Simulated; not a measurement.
# LuH2 (Fm-3m): phonons up a ladder of methods, part 3 of 3

Aim: how much do the phonons of LuH2 (Fm-3m) hang on the functional and the potentials, and what does each cost?

DFT PBEsol, scalar-relativistic, plane waves, PAW (the session's first sound run).

So far, highest frequency on the path or at a solved wavevector (cm⁻¹): step 4 (phonons at this level, cutoff 420 eV, level PBEsol, PAW) 1209; step 6 (phonons at this level, cutoff 420 eV, level LDA, PAW) 1236.

## Step 9: Phonons at this level, cutoff 500 eV, level r2SCAN, PAW

Level of this step: DFT r2SCAN, scalar-relativistic, plane waves, PAW.

Phonons at this level's own cell.

The input, input.yaml:

```yaml
crystal:
  lattice:
    - [0.0, 2.4961760344, 2.4961760344]
    - [2.4961760344, 0.0, 2.4961760344]
    - [2.4961760344, 2.4961760344, 0.0]
  atoms:
    - { symbol: Lu, position: [0.0, 0.0, 0.0] }
    - { symbol: H, position: [0.25, 0.25, 0.25] }
    - { symbol: H, position: [0.75, 0.75, 0.75] }
kpoints:
  mp_grid: { grid: [12, 12, 12] }
hamiltonian:
  xc: r2scan
scf:
  occupations: { method: methfessel_paxton, width: 0.15 }
output:
  eigenvalues: true
phonons:
  method: dfpt
  qmesh: [2, 2, 2]
  temperatures: { t_max: 1000, t_step: 50 }
  qpath:
    path:
      - [[0.0, 0.0, 0.0], [0.5, 0.0, 0.5], [0.625, 0.25, 0.625]]
      - [[0.375, 0.375, 0.75], [0.0, 0.0, 0.0], [0.5, 0.5, 0.5], [0.5, 0.25, 0.75], [0.5, 0.0, 0.5]]
    npoints: 10
```

Command:

```
dft run input.yaml --threads 4 --pin off --max-ram 7168MiB --backend cpu --events-out ev --progress --plain --runs-dir out
```

Numbers of over 12 decimals in the logs are rounded to 6 here.

What it wrote:

```text
[...]
Crystal: 3 atoms, lattice volume = 31.107 Å³
Basis set: ecut = 500 eV, 749 PW (Γ), exchange–correlation on 135×135×135 points (125 copies of the dense FFT grid, shifted against one another)
Bands: 18, of which v1, the nominal top of the filled ones, is band 14 counted from 1 (13 counted from 0)
Symmetry: 48 space group operations
k-points: 280 of 1728 (irreducible under 4 space group operations, time reversal used)
[...]
ASR residual: 2.128e-4 → 0.000e0 eV/Å²; symmetrization residual: 3.730e-7 eV/Å²
  ASR residual per site (eV/Å²): 2.13e-4 2.63e-5 2.63e-5
  Γ frequencies (cm⁻¹): 0.00 0.00 0.00 977.74 977.74 977.74 1227.18 1227.18 1227.18
--- Phonons (arbitrary-q DFPT): 3 irreducible q on the 2×2×2 mesh ---
[...]
interpolated dispersion: 62 rows × 9 modes
[...]
[key lines of the parts left out:]
SCF converged after 10 iterations
Free energy (F): -14777.893090 eV
Fermi energy:    13.645095 eV
```

The job ended after 4.4 min (4 threads of Arm Neoverse V1, shared host; peak memory 1.5 GiB).

Patterns of degenerate modes are one choice out of their space. The modes at Γ (shares of kinetic energy by element, %):

| mode | frequency (cm⁻¹) | symmetry | Lu % | H % |
| --- | --- | --- | --- | --- |
| 1 | 0.0 | acoustic | 99 | 1 |
| 2 | 0.0 | acoustic | 99 | 1 |
| 3 | 0.0 | acoustic | 99 | 1 |
| 4 | 977.7 | T1u | 1 | 99 |
| 5 | 977.7 | T1u | 1 | 99 |
| 6 | 977.7 | T1u | 1 | 99 |
| 7 | 1227.2 | T2g | 0 | 100 |
| 8 | 1227.2 | T2g | 0 | 100 |
| 9 | 1227.2 | T2g | 0 | 100 |

The highest optical mode at the zone centre (no LO-TO term) is 1227.2 cm⁻¹, +17.8 cm⁻¹ against the base run, at a volume +2.1 % from the base. Acoustic zeros apart, the lowest mode solved is real, 91.1 cm⁻¹.

## Step 10: Side by side

Times are for 4 threads of Arm Neoverse V1, shared host. Results by setting:

| no. | level | highest optical mode at the zone centre (no LO-TO term) (cm⁻¹) | volume per atom (Å³) | lowest optical zone-centre mode (cm⁻¹) | time | memory (GiB) |
| --- | --- | --- | --- | --- | --- | --- |
| 1 | PBEsol, PAW | 1209 | 10.15 | 997.2 | 37 s | 0.92 |
| 2 | LDA, PAW | 1236 | 9.861 | 1025 | 36 s | 0.91 |
| 3 | r2SCAN, PAW | 1227 | 10.37 | 977.7 | 4.4 min | 1.5 |

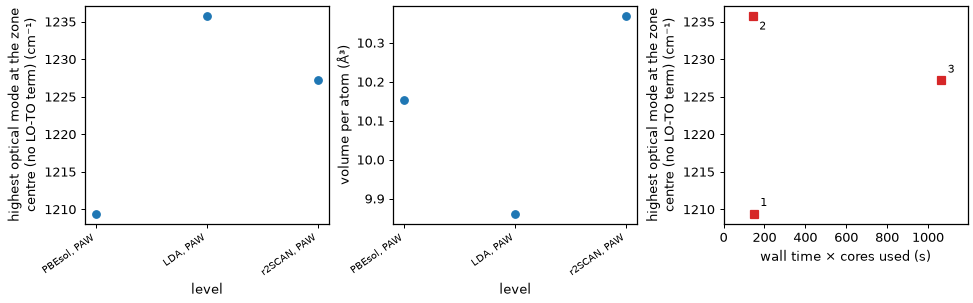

The series as plots; the last panel sets the first result against cost, with the runs numbered as in the table.

The phonon density of states has structure finer than the step of the table below, so its rows give means over 100 cm⁻¹, whole bins alone (the curve runs from 5 to 1215 cm⁻¹). Peaks (cm⁻¹: height): PBEsol, PAW 105.0: 0.0530, 1045.0: 0.0615, 1145.0: 0.0586; LDA, PAW 105.0: 0.0483, 135.0: 0.0454, 1075.0: 0.0542, 1165.0: 0.0603; r2SCAN, PAW 105.0: 0.0558, 1035.0: 0.0475, 1135.0: 0.0511, 1155.0: 0.0503.

The runs together. The phonon density of states by wavenumber; means over each step; values in 1/cm⁻¹/cell:

| wavenumber (cm⁻¹) | PBEsol, PAW | LDA, PAW | r2SCAN, PAW |
| --- | --- | --- | --- |
| 100 | 0.0284 | 0.0281 | 0.0284 |
| 200 | 0.00103 | 0.00135 | 0.00110 |
| 300 | 0 | 0 | 0 |
| 400 | 0 | 0 | 0 |
| 500 | 0 | 0 | 0 |
| 600 | 0 | 0 | 0 |
| 700 | 0 | 0 | 0 |
| 800 | 0 | 0 | 0 |
| 900 | 0 | 0 | 0 |
| 1000 | 0.0117 | 0.00157 | 0.0192 |
| 1100 | 0.0408 | 0.0376 | 0.0277 |

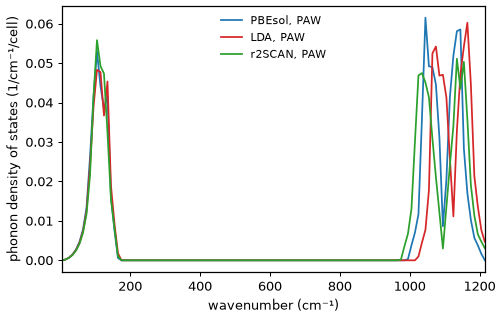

Phonon density of states, plotted against wavenumber.

The runs together, line C_V. The C_V by temperature; values in J/mol-atom/K:

| temperature (K) | PBEsol, PAW | LDA, PAW | r2SCAN, PAW |
| --- | --- | --- | --- |
| 0 | 0 | 0 | 0 |
| 50 | 3.94 | 3.85 | 3.90 |
| 100 | 6.76 | 6.71 | 6.74 |
| 150 | 7.62 | 7.59 | 7.62 |
| 200 | 8.28 | 8.21 | 8.29 |
| 250 | 9.26 | 9.13 | 9.28 |
| 300 | 10.6 | 10.4 | 10.6 |
| 350 | 12.0 | 11.8 | 12.0 |
| 400 | 13.4 | 13.2 | 13.5 |
| 450 | 14.8 | 14.5 | 14.8 |
| 500 | 15.9 | 15.7 | 16.0 |
| 550 | 17.0 | 16.7 | 17.0 |
| 600 | 17.9 | 17.7 | 17.9 |
| 650 | 18.7 | 18.5 | 18.7 |
| 700 | 19.3 | 19.1 | 19.4 |
| 750 | 19.9 | 19.7 | 19.9 |
| 800 | 20.4 | 20.3 | 20.4 |
| 850 | 20.9 | 20.7 | 20.9 |
| 900 | 21.2 | 21.1 | 21.3 |
| 950 | 21.6 | 21.4 | 21.6 |
| 1000 | 21.9 | 21.7 | 21.9 |

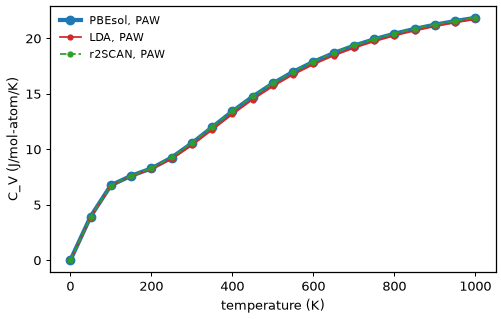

C_V against temperature.

## Step 11: The ladder

All rungs together, with their cost.

Cost is the CPU time of the rung's last relaxation and its phonon run. Ladder, by row:

| level | volume (Å³/atom) | gap on mesh (eV) | highest optical mode at Γ (cm⁻¹) | lowest solved mode, acoustic zeros apart (cm⁻¹) | highest frequency (cm⁻¹) | zero-point energy (eV/cell) | mean ε∞ | core-minutes |
| --- | --- | --- | --- | --- | --- | --- | --- | --- |
| PBEsol, PAW | 10.15 | 0 | 1209 | 87.8 | 1209 | 0.4282 | – | 2.6 |
| LDA, PAW | 9.861 | 0 | 1236 | 88.5 | 1236 | 0.4382 | – | 2.5 |
| r2SCAN, PAW | 10.37 | 0 | 1227 | 91.1 | 1227 | 0.4274 | – | 18.1 |

## Step 12: Summary of results

| Quantity | Value |
| --- | --- |
| highest optical mode at the zone centre (no LO-TO term), PBEsol, PAW | 1209 cm⁻¹ |
| highest optical mode at the zone centre (no LO-TO term), LDA, PAW | 1236 cm⁻¹ |
| highest optical mode at the zone centre (no LO-TO term), r2SCAN, PAW | 1227 cm⁻¹ |

**Reading.** By the CPU time of the phonon run, the cheapest rung within 2 % of the dearest one (r2SCAN, PAW, 1227 cm⁻¹) in this frequency is LDA, PAW (1236 cm⁻¹). Cost alone does not say which rung is right; that takes a measurement or a higher method. Across the rungs the highest optical mode at the zone centre (no LO-TO term) spans 1209 cm⁻¹ (PBEsol, PAW) to 1236 cm⁻¹ (LDA, PAW), a spread of 2.2 % of the base value, while the cell spans 9.86 (LDA, PAW) to 10.37 Å³/atom (r2SCAN, PAW). The phonon runs cost from 2.3 min (LDA, PAW) to 17 min (r2SCAN, PAW) of CPU time. The lowest optical mode at Γ spans 978 cm⁻¹ (r2SCAN, PAW) to 1025 cm⁻¹ (LDA, PAW). No phonons came of PBEsol, PAW, 250 eV: the run did not converge. With no gap, or one that is small against the smearing, the frequencies hang on the k mesh and the smearing, most of all near Kohn anomalies. The phonon runs are without spin polarisation, although the cell has an odd electron count. Spin-orbit coupling is left out, which can matter for the heavy elements here. A phonon run warned that its eigensolver left some bands unconverged in a pass. These are harmonic frequencies at zero temperature: anharmonic shifts, linewidths and thermal expansion are left out.

[Logs are printed without paths, hosts, clocks, repeated set-up lines and the standing remarks that a program may print on its own settings, such as how far it seeks lower states.]

[Hosts, paths, dates, database ids (printed as entryN), source tags and the programs' standing remarks are cut or masked in the printed files.]
